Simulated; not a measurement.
# MnSe: magnetic order against temperature

MnSe, hexagonal, space group P6₃/mmc (No. 194), a = 3.859 Å and c = 5.972 Å. Classical Heisenberg spins (512 of them), simulated by Monte Carlo with exchange couplings computed with PBEsol with a Hubbard term (U − J = 4.0 eV on Mn, a chosen value on which the result depends).

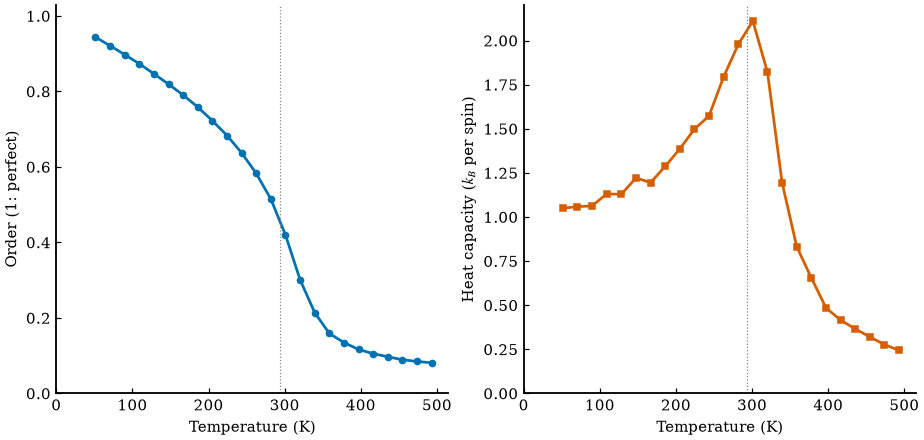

The heat capacity peaks near 294 K, where the antiferromagnetic order breaks down; the grid of temperatures makes this uncertain by some 19 K. Mean-field theory with the same couplings puts the transition at 431 K, about 50 % higher, because it leaves out the fluctuations of neighbouring spins. Couplings and temperature belong to the order that was computed; the real material may order differently. Above the peak a little order remains because the simulated piece of crystal is finite, and the scatter of the points is statistical. Towards low temperature the heat capacity tends to one k_B per spin, not to zero: the spins are classical vectors.

Whether MnSe takes this structure at room conditions isn't tested here.

Measured cost: 2.5 min on 4 threads of Arm Neoverse V1, shared host (SCF, exchange couplings and bands, from a saved state, PBEsol+U, spin-polarised, MnSe, 4 atoms, k-mesh 8×8×4, cutoff 420 eV). The earlier runs whose files it reads are not counted.
